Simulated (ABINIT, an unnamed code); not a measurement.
# A GW run on Rb3Sb (Fm-3m) in ABINIT, with inputs changed

Aim: change inputs of a GW run on Rb3Sb (Fm-3m) and see what moves.

Calculated with ABINIT 10.8.3; LDA and many-body steps on it, plane waves.

## Step 1: Starting point

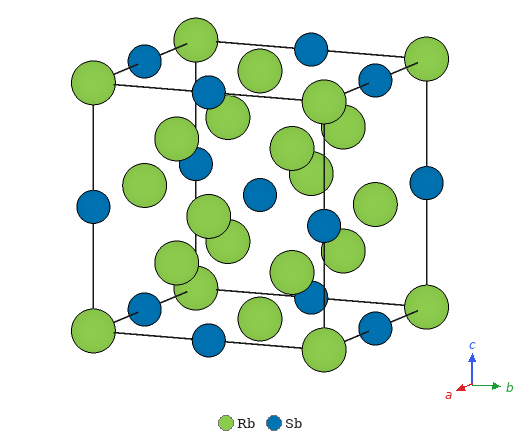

Start, viewed slightly off an axis; rubidium green, antimony blue. This picture shows the conventional cell, with its axes. Some periodic images of atoms are drawn too.

The cell and positions are those that the Materials Project relaxed with its own functionals (PBE, PBE+U or r2SCAN), kept fixed. Spin-orbit coupling is left out unless a step names it.

## Step 2: Screening, 2×2×2 mesh, 136 bands, screening to 114.3 eV

This step: ABINIT 10.8.3; RPA screening on LDA, plane waves, norm-conserving pseudopotentials.

The RPA dielectric matrix is built and inverted for each q.

The input, run.abi:

```
acell 3*1.0 Angstrom
rprim 
  0.000000000000 4.431586290100 4.431586290100
  4.431586290100 0.000000000000 4.431586290100
  4.431586290100 4.431586290100 0.000000000000
ntypat 2
znucl 37 51
natom 4
typat 1 1 1 2
xred 
  0.000000000000 0.000000000000 0.000000000000
  0.750000000000 0.750000000000 0.750000000000
  0.250000000000 0.250000000000 0.250000000000
  0.500000000000 0.500000000000 0.500000000000
pp_dirpath "pseudos"
pseudos "Rb.upf, Sb.upf"
ecut 36
ngkpt 2 2 2
nshiftk 1
shiftk 0 0 0
kptopt 1
chksymbreak 0
istwfk *1
occopt 1
irdwfk 1
optdriver 3
nband 136
ecuteps 4.2
inclvkb 2
awtr 1
symchi 1
indata_prefix "in"
outdata_prefix "out"
tmpdata_prefix "tmp"
```

Run with:

```bash
$ OMP_NUM_THREADS=1 mpirun -n 4 abinit run.abi > log
```

The log of the run:

```text
.Version 10.8.3 of ABINIT. v10.8.2 released Aug 2026.

 Symmetries : space group Fm -3 m (#225); Bravais cF (face-center cubic)
[... echo of the input left out ...]
== DATASET  1 ==================================================================
-   mpi_nproc: 4, omp_nthreads: 1 (-1 if OMP is not activated)

--- !DatasetInfo
iteration_state: {dtset: 1, }
dimensions: {natom: 4, nkpt: 3, mband: 136, nsppol: 1, nspinor: 1, nspden: 1, mpw: 12150, }
cutoff_energies: {ecut:  36.0, pawecutdg:  -1.0, }
electrons: {nelect:   4.20000000E+01, charge:   0.00000000E+00, occopt:   1.00000000E+00, tsmear:   1.00000000E-02, }

 SCREENING: Calculation of the susceptibility and dielectric matrices

 Based on a program developped by R.W. Godby, V. Olevano, G. Onida, and L. Reining.
 Incorporated in ABINIT by V. Olevano, G.-M. Rignanese, and M. Torrent.
.Using double precision arithmetic ; gwpc =  8

[... cell and pseudopotentials left out ...]
--------------------------------------------------------------------------------

 ==== K-mesh for the wavefunctions ====
 Number of points in the irreducible wedge :     3
[... list of points left out ...]
 Together with 48 symmetry operations and time-reversal symmetry
 yields     8 points in the full Brillouin Zone.

 ==== Q-mesh for the screening function ====
 Number of points in the irreducible wedge :     3
[... list of points left out ...]
 Together with 48 symmetry operations and time-reversal symmetry
 yields     8 points in the full Brillouin Zone.

 setmesh: FFT mesh size selected  =    45x   45x   45
          total number of points  =        91125

 vcoul_init : cutoff-mode = AUXILIARY_FUNCTION
 q-points for optical limit:   1
     1)      0.000010    0.000020    0.000030

- screening: taking advantage of time-reversal symmetry
- Maximum band index for partially occupied states nbvw = 21
- Remaining bands to be divided among processors   nbcw = 115
- Number of bands treated by each node ~28

 Number of electrons calculated from density =   42.0000; Expected =   42.0000
 average of density, n =  0.035756
 r_s =    1.8830
 omega_plasma =   18.2401 [eV]

 calculating chi0 at frequencies [eV] :
  1    0.000000E+00    0.000000E+00
  2    0.000000E+00    1.824014E+01

--------------------------------------------------------------------------------
  q-point number  1        q = ( 0.000000, 0.000000, 0.000000) [r.l.u.]
--------------------------------------------------------------------------------
[... chi0 elements left out ...]
 For q-point:  0.000010 0.000020 0.000030
  dielectric constant = 135.5645
  dielectric constant without local fields = 160.6584

  Average fulfillment of the sum rule on Im[epsilon] for q-point    1 :     66.73  [%]
[... wings left out ...]
  q-point number  2        q = ( 0.500000, 0.000000, 0.000000) [r.l.u.]
--------------------------------------------------------------------------------
[... chi0 elements left out ...]
  Average fulfillment of the sum rule on Im[epsilon] for q-point    2 :     73.04  [%]

 [... 1 further q-points ...]
```

The job ended after 31 s (4 MPI ranks of Arm Neoverse V1, shared host; peak memory 1.6 GiB).

Numbers from this step:

```yaml
eps_infinity_with_local_fields_on_this_mesh_along_the_program_s_q_direction: 135.6
the_same_without_local_fields: 160.7
plasma_frequency: 18.24 eV
plane_waves_in_the_screening_matrix: 531
```

Local fields lower ε∞ by 16 %. The value itself is an artefact of the mesh, where one narrow direct gap carries too much weight.

## Step 3: Base

The self-energy is evaluated for the states that the input lists, and the levels follow from it, in one-shot runs by the linearised quasiparticle equation.

This step: G0W0 on LDA, plane waves, norm-conserving pseudopotentials.

Edit run.abi of step 2 so:

```diff
@@ -25,8 +25,17 @@
 irdwfk 1
-optdriver 3
+optdriver 4
 nband 136
+gwcalctyp 0
+ecutsigx 36
+symsigma 1
+nkptgw 2
+kptgw 
+  0.5000000000 0.5000000000 0.0000000000
+  0.0000000000 0.0000000000 0.0000000000
+bdgw 
+  20 23
+  19 24
 ecuteps 4.2
-inclvkb 2
-awtr 1
-symchi 1
+irdscr 1
+ppmodel 1
 indata_prefix "in"
```

The log of the run:

```text
.Version 10.8.3 of ABINIT. v10.8.2 released Aug 2026.

 Symmetries : space group Fm -3 m (#225); Bravais cF (face-center cubic)
[... echo of the input left out ...]
== DATASET  1 ==================================================================
-   mpi_nproc: 4, omp_nthreads: 1 (-1 if OMP is not activated)

--- !DatasetInfo
iteration_state: {dtset: 1, }
dimensions: {natom: 4, nkpt: 3, mband: 136, nsppol: 1, nspinor: 1, nspden: 1, mpw: 12150, }
cutoff_energies: {ecut:  36.0, pawecutdg:  -1.0, }
electrons: {nelect:   4.20000000E+01, charge:   0.00000000E+00, occopt:   1.00000000E+00, tsmear:   1.00000000E-02, }

 SIGMA: Calculation of the GW corrections

 Based on a program developped by R.W. Godby, V. Olevano, G. Onida, and L. Reining.
 Incorporated in ABINIT by V. Olevano, G.-M. Rignanese, and M. Torrent.
.Using double precision arithmetic ; gwpc =  8

[... cell and pseudopotentials left out ...]
--------------------------------------------------------------------------------

 ==== K-mesh for the wavefunctions ====
 Number of points in the irreducible wedge :     3
[... list of points left out ...]
 Together with 48 symmetry operations and time-reversal symmetry
 yields     8 points in the full Brillouin Zone.

 ==== Q-mesh for screening function ====
 Number of points in the irreducible wedge :     3
[... list of points left out ...]
 Together with 48 symmetry operations and time-reversal symmetry
 yields     8 points in the full Brillouin Zone.

 vcoul_init : cutoff-mode = AUXILIARY_FUNCTION
 q-points for optical limit:   1
     1)      0.000010    0.000020    0.000030
 setmesh: FFT mesh size selected  =    64x   64x   64
          total number of points  =       262144

 Number of electrons calculated from density =   42.0000; Expected =   42.0000
 average of density, n =  0.035756
 r_s =    1.8830
 omega_plasma =   18.2401 [eV]

 === KS Band Gaps ===
  >>>> For spin  1
   Minimum direct gap =   0.4399 [eV], located at k-point      :   0.0000  0.0000  0.0000
   Fundamental gap    =   0.2740 [eV], Top of valence bands at :   0.5000  0.5000  0.0000
                                       Bottom of conduction at :   0.0000  0.0000  0.0000
 SIGMA fundamental parameters:
 PLASMON POLE MODEL  1
 number of plane-waves for SigmaX                12039
 number of plane-waves for SigmaC and W            531
 number of plane-waves for wavefunctions         12039
 number of bands                                   136
 number of independent spin polarizations            1
 number of spinorial components                      1
 number of k-points in IBZ                           3
 number of q-points in IBZ                           3
 number of symmetry operations                      48
 number of k-points in BZ                            8
 number of q-points in BZ                            8
 number of frequencies for dSigma/dE                 9
 frequency step for dSigma/dE [eV]                0.25
 number of omega for Sigma on real axis              0
 max omega for Sigma on real axis  [eV]           0.00
 zcut for avoiding poles [eV]                     0.10

 EPSILON^-1 parameters (SCR file):
 dimension of the eps^-1 matrix on file            531
 dimension of the eps^-1 matrix used               531
 number of plane-waves for wavefunctions         12039
 number of bands                                   136
 number of q-points in IBZ                           3
 number of frequencies                               2
 number of real frequencies                          1
 number of imag frequencies                          1

 matrix elements of self-energy operator (all in [eV])

 Perturbative Calculation

--- !SelfEnergy_ee
iteration_state: {dtset: 1, }
kpoint     : [   0.500,    0.500,    0.000, ]
spin       : 1
KS_gap     :    1.339
QP_gap     :    2.178
Delta_QP_KS:    0.839
data: !SigmaeeData |
     Band     E0 <VxcDFT>   SigX SigC(E0)      Z dSigC/dE  Sig(E)    E-E0       E
       20   1.901  -9.889 -11.742   1.498   0.765  -0.308 -10.160  -0.271   1.630
       21   1.901  -9.889 -11.742   1.498   0.765  -0.308 -10.160  -0.271   1.630
       22   3.240  -7.488  -3.401  -3.368   0.791  -0.264  -6.920   0.568   3.808
       23   3.499  -7.407  -3.172  -3.444   0.793  -0.261  -6.780   0.627   4.126

--- !SelfEnergy_ee
iteration_state: {dtset: 1, }
kpoint     : [   0.000,    0.000,    0.000, ]
spin       : 1
KS_gap     :    0.440
QP_gap     :    1.252
Delta_QP_KS:    0.812
data: !SigmaeeData |
     Band     E0 <VxcDFT>   SigX SigC(E0)      Z dSigC/dE  Sig(E)    E-E0       E
       19   1.736  -9.612 -11.380   1.455   0.765  -0.306  -9.852  -0.240   1.496
       20   1.736  -9.612 -11.380   1.455   0.765  -0.306  -9.852  -0.240   1.496
       21   1.736  -9.612 -11.380   1.455   0.765  -0.306  -9.852  -0.240   1.496
       22   2.175  -7.917  -3.987  -3.207   0.791  -0.264  -7.345   0.573   2.748
       23   4.071  -7.505  -3.289  -3.373   0.794  -0.259  -6.835   0.670   4.741
       24   4.071  -7.505  -3.289  -3.373   0.794  -0.259  -6.835   0.670   4.741

== END DATASET(S) ==============================================================
================================================================================

 -outvars: echo values of variables after computation  --------
           etotal      0.0000000000E+00
            nband         136
             nkpt           3
          spgroup         225
 [... the other variables as echoed above ...]

 Calculation completed.
```

Elapsed: 21 s, on 4 MPI ranks; peak memory 1.6 GiB; 83 s of CPU time.

Numbers from this step:

| Item | Value |
| --- | --- |
| G0W0 gap on the points computed | 1.118 eV |
| starting gap on the mesh | 0.2740 eV |
| k of the valence top | 0.5, 0.5, 0 |
| k of the conduction bottom | 0, 0, 0 |
| Z at the valence top | 0.765 |
| Z at the conduction bottom | 0.791 |
| least direct G0W0 gap on the computed points | 1.252 eV |

The gap on the mesh goes from 0.27 eV to 1.12 eV, a correction of +0.84 eV.

## Step 4: Fewer bands in the self-energy

Edit run.abi of step 3 so:

```diff
@@ -26,3 +26,3 @@
 optdriver 4
-nband 136
+nband 25
 gwcalctyp 0
```

The log of the run:

```text
.Version 10.8.3 of ABINIT. v10.8.2 released Aug 2026.

 Symmetries : space group Fm -3 m (#225); Bravais cF (face-center cubic)
[... echo of the input left out ...]
== DATASET  1 ==================================================================
-   mpi_nproc: 4, omp_nthreads: 1 (-1 if OMP is not activated)

--- !DatasetInfo
iteration_state: {dtset: 1, }
dimensions: {natom: 4, nkpt: 3, mband: 25, nsppol: 1, nspinor: 1, nspden: 1, mpw: 12150, }
cutoff_energies: {ecut:  36.0, pawecutdg:  -1.0, }
electrons: {nelect:   4.20000000E+01, charge:   0.00000000E+00, occopt:   1.00000000E+00, tsmear:   1.00000000E-02, }

 SIGMA: Calculation of the GW corrections

 Based on a program developped by R.W. Godby, V. Olevano, G. Onida, and L. Reining.
 Incorporated in ABINIT by V. Olevano, G.-M. Rignanese, and M. Torrent.
.Using double precision arithmetic ; gwpc =  8

[... cell and pseudopotentials left out ...]
--------------------------------------------------------------------------------

 ==== K-mesh for the wavefunctions ====
 Number of points in the irreducible wedge :     3
[... list of points left out ...]
 Together with 48 symmetry operations and time-reversal symmetry
 yields     8 points in the full Brillouin Zone.

 ==== Q-mesh for screening function ====
 Number of points in the irreducible wedge :     3
[... list of points left out ...]
 Together with 48 symmetry operations and time-reversal symmetry
 yields     8 points in the full Brillouin Zone.

 vcoul_init : cutoff-mode = AUXILIARY_FUNCTION
 q-points for optical limit:   1
     1)      0.000010    0.000020    0.000030
 setmesh: FFT mesh size selected  =    64x   64x   64
          total number of points  =       262144

 Number of electrons calculated from density =   42.0000; Expected =   42.0000
[...]
number of omega for Sigma on real axis              0
 max omega for Sigma on real axis  [eV]           0.00
 zcut for avoiding poles [eV]                     0.10

 EPSILON^-1 parameters (SCR file):
 dimension of the eps^-1 matrix on file            531
 dimension of the eps^-1 matrix used               531
 number of plane-waves for wavefunctions         12039
 number of bands                                   136
 number of q-points in IBZ                           3
 number of frequencies                               2
 number of real frequencies                          1
 number of imag frequencies                          1

 matrix elements of self-energy operator (all in [eV])

 Perturbative Calculation

--- !SelfEnergy_ee
iteration_state: {dtset: 1, }
kpoint     : [   0.500,    0.500,    0.000, ]
spin       : 1
KS_gap     :    1.339
QP_gap     :    2.165
Delta_QP_KS:    0.826
data: !SigmaeeData |
     Band     E0 <VxcDFT>   SigX SigC(E0)      Z dSigC/dE  Sig(E)    E-E0       E
       20   1.901  -9.889 -11.742   3.217   0.804  -0.244  -8.793   1.096   2.998
       21   1.901  -9.889 -11.742   3.217   0.804  -0.244  -8.793   1.096   2.998
       22   3.240  -7.488  -3.401  -1.781   0.834  -0.199  -5.565   1.923   5.163
[...]
--- !SelfEnergy_ee
iteration_state: {dtset: 1, }
kpoint     : [   0.000,    0.000,    0.000, ]
spin       : 1
KS_gap     :    0.440
QP_gap     :    1.161
Delta_QP_KS:    0.721
data: !SigmaeeData |
     Band     E0 <VxcDFT>   SigX SigC(E0)      Z dSigC/dE  Sig(E)    E-E0       E
[...]
23   4.071  -7.505  -3.289  -1.544   0.848  -0.179  -5.239   2.267   6.338
       24   4.071  -7.505  -3.289  -1.544   0.848  -0.179  -5.239   2.267   6.338

== END DATASET(S) ==============================================================
================================================================================

 -outvars: echo values of variables after computation  --------
           etotal      0.0000000000E+00
            nband          25
             nkpt           3
          spgroup         225
 [... the other variables as echoed above ...]

 Calculation completed.
```

Wall time 8 s (4 MPI ranks); peak memory 1.3 GiB.

Numbers from this step:

* G0W0 gap on the points computed: 1.065 eV
* starting gap on the mesh: 0.2740 eV
* k of the valence top: 0.5, 0.5, 0
* k of the conduction bottom: 0, 0, 0
* Z at the valence top: 0.804
* Z at the conduction bottom: 0.831
* least direct G0W0 gap on the computed points: 1.161 eV

[end of part 1 of 2]

[Paths, hosts, dates, memory and timing lines, banners, echoed tables and standing remarks are left out of the program output.]

[Logs are printed without paths, hosts, clocks, repeated set-up lines and the standing remarks that a program may print on its own settings, such as how far it seeks lower states.]

[Runs of the session that timed out or met a known fault of the program may be left out.]

[Hosts, paths, dates, database ids (printed as entryN), source tags and the programs' standing remarks are cut or masked in the printed files.]

[G0W0 gaps are taken among the corrected bands and points alone; a level outside them can change the order at an edge.]

[Where the unnamed code stands beside ABINIT at settings called matched, ABINIT's density can come from a denser mesh and the files from another edition; pairs whose starting gaps differed by over 0.03 eV were left out, so agreement reads better than it is.]
